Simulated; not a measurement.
# Si₂H₂ (triplet): wB97M-V, B2PLYP over vertical spin and charge gaps, def2-QZVPP

How well do these functionals follow the top wave-function level for Si₂H₂ (triplet) over vertical spin and charge gaps?

The runs use an electronic-structure code, Gaussian basis; def2-QZVPP, all electrons in the functionals, frozen cores in the correlation of double hybrids and RPA.

To be run: wB97M-V, B2PLYP, at charge 0, triplet; charge 0, singlet; charge 0, quintet; charge 1, doublet; charge 1, quartet.

2 further runs of the same task are left out: 2 set aside as unsound or not needed.

## 1. The geometry

The geometry is a PBE0/def2-TZVP stationary point (not a proven minimum).

4 atoms, charge 0, spin multiplicity 3.

Atoms are counted from 1 here; the program's logs count them from 0.

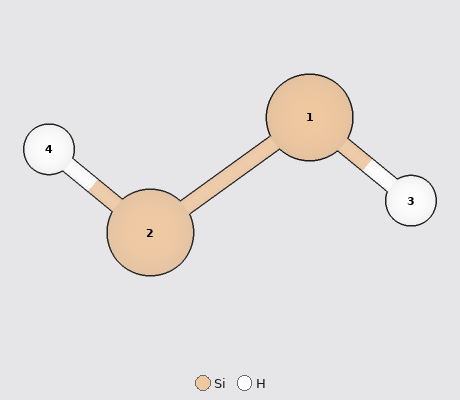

The structure; silicon light orange, hydrogen white; atoms are numbered from 1 in the order of the file.

Coordinates:

| atom | x (Å) | y (Å) | z (Å) |
| --- | --- | --- | --- |
| Si1 | 0.00000 | -0.13559 | 1.12851 |
| Si2 | 0.00000 | 0.13559 | -1.12851 |
| H3 | 0.00000 | 1.27342 | 1.68231 |
| H4 | 0.00000 | -1.27342 | -1.68231 |

No dispersion term is added; wB97M-V holds VV10 nonlocal correlation.

The geometry shown and the zero of energy belong to the point charge 0, triplet. The yardstick, UCCSD(T), and other wave-function levels (R restricted, U unrestricted, valence and pair active spaces) come from earlier runs.

## 2. wB97M-V, charge 0, triplet

Contents of in.yaml:

```yaml
crystal:
  periodic: [false, false, false]
  atoms:
    - {symbol: Si, position_ang: [0.000000, -0.135595, 1.128508]}
    - {symbol: Si, position_ang: [0.000000, 0.135595, -1.128508]}
    - {symbol: H, position_ang: [0.000000, 1.273421, 1.682307]}
    - {symbol: H, position_ang: [0.000000, -1.273421, -1.682307]}
basis:
  gaussian: {orbitals: "def2-QZVPP.json"}
magnetization: {spin_polarized: true, initial_magnetization: 2}
hamiltonian: {xc: {name: wB97M-V}}
output: {orbitals: {seedname: orbitals}}
```

Run with:

```
$ dft run in.yaml --threads 2 --pin off --events-out ev --progress --plain --max-ram 23808MiB --backend cuda --devices 0, --max-vram 18GiB
```

The log of the run:

```text
Functional definition: wB97M-V
  name "wB97M-V"
  cite "Mardirossian & Head-Gordon, J. Chem. Phys. 144, 214110 (2016) doi:10.1063/1.4952647"
  cite "Becke, J. Chem. Phys. 107, 8554 (1997) doi:10.1063/1.475007"
  cite "Vydrov & Van Voorhis, J. Chem. Phys. 133, 244103 (2010) doi:10.1063/1.3521275"
  # Of w^i u^j: cxij and so on, Table III.
  parameter omega = 0.3/bohr
  parameter cx = 0.15
  parameter cx01 = 1.007
  parameter cx10 = 0.259
  parameter css00 = 0.443
  parameter css04 = -1.437
  parameter css10 = -4.535
  parameter css20 = -3.390
  parameter css43 = 4.278
  parameter cos00 = 1.000
  parameter cos10 = 1.358
  parameter cos20 = 2.924
  parameter cos21 = -8.812
  parameter cos60 = -1.390
  parameter cos61 = 9.142
  parameter b = 6.0
  parameter c = 0.01
  gx(w, u) = 1 - cx + cx01*u + cx10*w
  gss(w, u) = css00 + css04*u^4 + css10*w + css20*w^2 + css43*w^4*u^3
  gos(w, u) = cos00 + cos10*w + (cos20 + cos21*u)*w^2 + (cos60 + cos61*u)*w^6
  exchange = spin_sum(e_x_unif_sr(omega)*gx(b97_w, b97_u_x)) + cx*exact_x_sr(omega) + exact_x_lr(omega)
  correlation = spin_sum(e_c_pw_mod_same_spin*gss(b97_w, b97_u_same))
      + integral(e_c_pw_mod_opposite_spin*gos(b97_w_opposite, b97_u_opposite)) + vv10(b, c)
838 factors; their error is unknown
184 factors; integrals over basis functions are off by at most 3.3e-5 eV
mean field evaluation 1: about -15783.3409 eV, gradient 6.5e0 eV
mean field evaluation 2: about -15783.6618 eV, gradient 1.7e0 eV
mean field evaluation 4: about -15783.6944 eV, gradient 2.0e-1 eV
mean field evaluation 8: about -15783.7037 eV, gradient 3.3e-2 eV
mean field evaluation 16: about -15783.7038 eV, gradient 4.5e-5 eV
mean field -15783.70375109 eV, -580.0404142740 hartree, gradient 4.5e-5 eV, S^2 2.008805; 2 other end points of the search recorded, 0 dependent functions left out
reference -15783.70379747 eV, -580.0404159783 hartree; 16, 14 occupied and 184, 186 virtual orbitals, 838 factors
Total energy: -15783.70379747 eV, -580.0404159783 hartree
```

Wall time 2.6 s (1 × H100 (card shared with other runs) with 2 threads of AMD EPYC 7R13, shared host); peak host memory 0.92 GiB.

From the report: ⟨S²⟩ of the determinant 2.009 (pure triplet: 2.00).

## 3. wB97M-V, charge 0, singlet

Changes to in.yaml since step 2:

```diff
@@ -9,3 +9,3 @@
   gaussian: {orbitals: "def2-QZVPP.json"}
-magnetization: {spin_polarized: true, initial_magnetization: 2}
+magnetization: {spin_polarized: true, initial_magnetization: 0}
 hamiltonian: {xc: {name: wB97M-V}}
```

Same command.

The log of the run:

```text
Functional definition: wB97M-V
  name "wB97M-V"
  cite "Mardirossian & Head-Gordon, J. Chem. Phys. 144, 214110 (2016) doi:10.1063/1.4952647"
  cite "Becke, J. Chem. Phys. 107, 8554 (1997) doi:10.1063/1.475007"
  cite "Vydrov & Van Voorhis, J. Chem. Phys. 133, 244103 (2010) doi:10.1063/1.3521275"
  # Of w^i u^j: cxij and so on, Table III.
  parameter omega = 0.3/bohr
  parameter cx = 0.15
  parameter cx01 = 1.007
  parameter cx10 = 0.259
  parameter css00 = 0.443
  parameter css04 = -1.437
  parameter css10 = -4.535
  parameter css20 = -3.390
  parameter css43 = 4.278
  parameter cos00 = 1.000
  parameter cos10 = 1.358
  parameter cos20 = 2.924
  parameter cos21 = -8.812
  parameter cos60 = -1.390
  parameter cos61 = 9.142
  parameter b = 6.0
  parameter c = 0.01
  gx(w, u) = 1 - cx + cx01*u + cx10*w
  gss(w, u) = css00 + css04*u^4 + css10*w + css20*w^2 + css43*w^4*u^3
  gos(w, u) = cos00 + cos10*w + (cos20 + cos21*u)*w^2 + (cos60 + cos61*u)*w^6
  exchange = spin_sum(e_x_unif_sr(omega)*gx(b97_w, b97_u_x)) + cx*exact_x_sr(omega) + exact_x_lr(omega)
  correlation = spin_sum(e_c_pw_mod_same_spin*gss(b97_w, b97_u_same))
      + integral(e_c_pw_mod_opposite_spin*gos(b97_w_opposite, b97_u_opposite)) + vv10(b, c)
838 factors; their error is unknown
184 factors; integrals over basis functions are off by at most 3.3e-5 eV
mean field evaluation 1: about -15782.7449 eV, gradient 8.7e0 eV
mean field evaluation 2: about -15783.1629 eV, gradient 4.5e0 eV
mean field evaluation 4: about -15783.2386 eV, gradient 2.5e-1 eV
mean field evaluation 8: about -15783.2480 eV, gradient 1.5e-2 eV
mean field evaluation 16: about -15783.3108 eV, gradient 5.6e-1 eV
mean field evaluation 32: about -15783.1324 eV, gradient 6.8e-1 eV
mean field evaluation 64: about -15783.2480 eV, gradient 6.9e-6 eV
mean field -15783.55725073 eV, -580.0350304848 hartree, gradient 7.3e-6 eV, S^2 0.994047; 9 other end points of the search recorded, 0 dependent functions left out
reference -15783.55729708 eV, -580.0350321882 hartree; 15, 15 occupied and 185, 185 virtual orbitals, 838 factors
Total energy: -15783.55729708 eV, -580.0350321882 hartree
```

Wall time 27 s (1 × H100 (card shared with other runs) with 2 threads of AMD EPYC 7R13, shared host); peak host memory 0.93 GiB.

From the report: ⟨S²⟩ of the determinant 0.994 (pure singlet: 0.00). The determinant is far from a pure spin state, so its energy mixes those of several spin states (harmless only where they are near-degenerate, as at dissociation).

From charge 0, triplet: +0.147 eV.

## 4. wB97M-V, charge 0, quintet

Changes to in.yaml since step 3:

```diff
@@ -9,3 +9,3 @@
   gaussian: {orbitals: "def2-QZVPP.json"}
-magnetization: {spin_polarized: true, initial_magnetization: 0}
+magnetization: {spin_polarized: true, initial_magnetization: 4}
 hamiltonian: {xc: {name: wB97M-V}}
```

Same command.

The log of the run:

```text
Functional definition: wB97M-V
  name "wB97M-V"
  cite "Mardirossian & Head-Gordon, J. Chem. Phys. 144, 214110 (2016) doi:10.1063/1.4952647"
  cite "Becke, J. Chem. Phys. 107, 8554 (1997) doi:10.1063/1.475007"
  cite "Vydrov & Van Voorhis, J. Chem. Phys. 133, 244103 (2010) doi:10.1063/1.3521275"
  # Of w^i u^j: cxij and so on, Table III.
  parameter omega = 0.3/bohr
  parameter cx = 0.15
  parameter cx01 = 1.007
  parameter cx10 = 0.259
  parameter css00 = 0.443
  parameter css04 = -1.437
  parameter css10 = -4.535
  parameter css20 = -3.390
  parameter css43 = 4.278
  parameter cos00 = 1.000
  parameter cos10 = 1.358
  parameter cos20 = 2.924
  parameter cos21 = -8.812
  parameter cos60 = -1.390
  parameter cos61 = 9.142
  parameter b = 6.0
  parameter c = 0.01
  gx(w, u) = 1 - cx + cx01*u + cx10*w
  gss(w, u) = css00 + css04*u^4 + css10*w + css20*w^2 + css43*w^4*u^3
  gos(w, u) = cos00 + cos10*w + (cos20 + cos21*u)*w^2 + (cos60 + cos61*u)*w^6
  exchange = spin_sum(e_x_unif_sr(omega)*gx(b97_w, b97_u_x)) + cx*exact_x_sr(omega) + exact_x_lr(omega)
  correlation = spin_sum(e_c_pw_mod_same_spin*gss(b97_w, b97_u_same))
      + integral(e_c_pw_mod_opposite_spin*gos(b97_w_opposite, b97_u_opposite)) + vv10(b, c)
838 factors; their error is unknown
184 factors; integrals over basis functions are off by at most 3.3e-5 eV
mean field evaluation 1: about -15780.3260 eV, gradient 7.8e0 eV
mean field evaluation 2: about -15780.7918 eV, gradient 2.3e0 eV
mean field evaluation 4: about -15780.8642 eV, gradient 2.8e-1 eV
mean field evaluation 8: about -15780.8755 eV, gradient 9.9e-3 eV
mean field evaluation 16: about -15780.8755 eV, gradient 1.8e-5 eV
mean field -15780.87551533 eV, -579.9364785267 hartree, gradient 1.8e-5 eV, S^2 6.003126; 0 other end points of the search recorded, 0 dependent functions left out
reference -15780.87555973 eV, -579.9364801583 hartree; 17, 13 occupied and 183, 187 virtual orbitals, 838 factors
Total energy: -15780.87555973 eV, -579.9364801583 hartree
```

It took 4.6 s on 1 × H100 (card shared with other runs) with 2 threads of AMD EPYC 7R13, shared host; peak host memory 0.91 GiB.

From the report: ⟨S²⟩ of the determinant 6.003 (pure quintet: 6.00).

From charge 0, triplet: +2.828 eV.

## 5. wB97M-V, charge 1, doublet

Changes to in.yaml since step 4:

```diff
@@ -9,3 +9,4 @@
   gaussian: {orbitals: "def2-QZVPP.json"}
-magnetization: {spin_polarized: true, initial_magnetization: 4}
+total_charge: 1
+magnetization: {spin_polarized: true, initial_magnetization: 1}
 hamiltonian: {xc: {name: wB97M-V}}
```

Same command.

The log of the run:

```text
Functional definition: wB97M-V
  name "wB97M-V"
  cite "Mardirossian & Head-Gordon, J. Chem. Phys. 144, 214110 (2016) doi:10.1063/1.4952647"
  cite "Becke, J. Chem. Phys. 107, 8554 (1997) doi:10.1063/1.475007"
  cite "Vydrov & Van Voorhis, J. Chem. Phys. 133, 244103 (2010) doi:10.1063/1.3521275"
  # Of w^i u^j: cxij and so on, Table III.
  parameter omega = 0.3/bohr
  parameter cx = 0.15
  parameter cx01 = 1.007
  parameter cx10 = 0.259
  parameter css00 = 0.443
  parameter css04 = -1.437
  parameter css10 = -4.535
  parameter css20 = -3.390
  parameter css43 = 4.278
  parameter cos00 = 1.000
  parameter cos10 = 1.358
  parameter cos20 = 2.924
  parameter cos21 = -8.812
  parameter cos60 = -1.390
  parameter cos61 = 9.142
  parameter b = 6.0
  parameter c = 0.01
  gx(w, u) = 1 - cx + cx01*u + cx10*w
  gss(w, u) = css00 + css04*u^4 + css10*w + css20*w^2 + css43*w^4*u^3
  gos(w, u) = cos00 + cos10*w + (cos20 + cos21*u)*w^2 + (cos60 + cos61*u)*w^6
  exchange = spin_sum(e_x_unif_sr(omega)*gx(b97_w, b97_u_x)) + cx*exact_x_sr(omega) + exact_x_lr(omega)
  correlation = spin_sum(e_c_pw_mod_same_spin*gss(b97_w, b97_u_same))
      + integral(e_c_pw_mod_opposite_spin*gos(b97_w_opposite, b97_u_opposite)) + vv10(b, c)
838 factors; their error is unknown
184 factors; integrals over basis functions are off by at most 3.3e-5 eV
mean field evaluation 1: about -15774.9335 eV, gradient 1.1e1 eV
mean field evaluation 2: about -15775.5305 eV, gradient 5.2e0 eV
mean field evaluation 4: about -15775.6106 eV, gradient 2.1e-1 eV
mean field evaluation 8: about -15775.6195 eV, gradient 4.3e-2 eV
mean field evaluation 16: about -15775.6196 eV, gradient 5.3e-5 eV
mean field -15775.61961541 eV, -579.7433277674 hartree, gradient 3.3e-6 eV, S^2 0.751870; 2 other end points of the search recorded, 0 dependent functions left out
reference -15775.61966774 eV, -579.7433296902 hartree; 15, 14 occupied and 185, 186 virtual orbitals, 838 factors
Total energy: -15775.61966774 eV, -579.7433296902 hartree
```

Run time: 2.8 s. Hardware: 1 × H100 (card shared with other runs) with 2 threads of AMD EPYC 7R13, shared host; peak host memory 0.93 GiB.

From the report: ⟨S²⟩ of the determinant 0.752 (pure doublet: 0.75).

From charge 0, triplet: +8.084 eV.

## 6. wB97M-V, charge 1, quartet

Changes to in.yaml since step 5:

```diff
@@ -10,3 +10,3 @@
 total_charge: 1
-magnetization: {spin_polarized: true, initial_magnetization: 1}
+magnetization: {spin_polarized: true, initial_magnetization: 3}
 hamiltonian: {xc: {name: wB97M-V}}
```

Same command.

The log of the run:

```text
Functional definition: wB97M-V
  name "wB97M-V"
  cite "Mardirossian & Head-Gordon, J. Chem. Phys. 144, 214110 (2016) doi:10.1063/1.4952647"
  cite "Becke, J. Chem. Phys. 107, 8554 (1997) doi:10.1063/1.475007"
  cite "Vydrov & Van Voorhis, J. Chem. Phys. 133, 244103 (2010) doi:10.1063/1.3521275"
  # Of w^i u^j: cxij and so on, Table III.
  parameter omega = 0.3/bohr
  parameter cx = 0.15
  parameter cx01 = 1.007
  parameter cx10 = 0.259
  parameter css00 = 0.443
  parameter css04 = -1.437
  parameter css10 = -4.535
  parameter css20 = -3.390
  parameter css43 = 4.278
  parameter cos00 = 1.000
  parameter cos10 = 1.358
  parameter cos20 = 2.924
  parameter cos21 = -8.812
  parameter cos60 = -1.390
  parameter cos61 = 9.142
  parameter b = 6.0
  parameter c = 0.01
  gx(w, u) = 1 - cx + cx01*u + cx10*w
  gss(w, u) = css00 + css04*u^4 + css10*w + css20*w^2 + css43*w^4*u^3
  gos(w, u) = cos00 + cos10*w + (cos20 + cos21*u)*w^2 + (cos60 + cos61*u)*w^6
  exchange = spin_sum(e_x_unif_sr(omega)*gx(b97_w, b97_u_x)) + cx*exact_x_sr(omega) + exact_x_lr(omega)
  correlation = spin_sum(e_c_pw_mod_same_spin*gss(b97_w, b97_u_same))
      + integral(e_c_pw_mod_opposite_spin*gos(b97_w_opposite, b97_u_opposite)) + vv10(b, c)
838 factors; their error is unknown
184 factors; integrals over basis functions are off by at most 3.3e-5 eV
mean field evaluation 1: about -15773.9232 eV, gradient 1.1e1 eV
mean field evaluation 2: about -15774.5146 eV, gradient 3.8e0 eV
mean field evaluation 4: about -15774.5757 eV, gradient 2.7e-1 eV
mean field evaluation 8: about -15774.5852 eV, gradient 4.4e-2 eV
mean field evaluation 16: about -15774.5852 eV, gradient 1.6e-5 eV
mean field -15774.58524999 eV, -579.7053155393 hartree, gradient 1.6e-5 eV, S^2 3.752090; 1 other end points of the search recorded, 0 dependent functions left out
reference -15774.58530075 eV, -579.7053174047 hartree; 16, 13 occupied and 184, 187 virtual orbitals, 838 factors
Total energy: -15774.58530075 eV, -579.7053174047 hartree
```

It took 8.5 s on 1 × H100 (card shared with other runs) with 2 threads of AMD EPYC 7R13, shared host; peak host memory 0.92 GiB.

From the report: ⟨S²⟩ of the determinant 3.752 (pure quartet: 3.75).

From charge 0, triplet: +9.118 eV.

(Continued in part 2 of 2.)
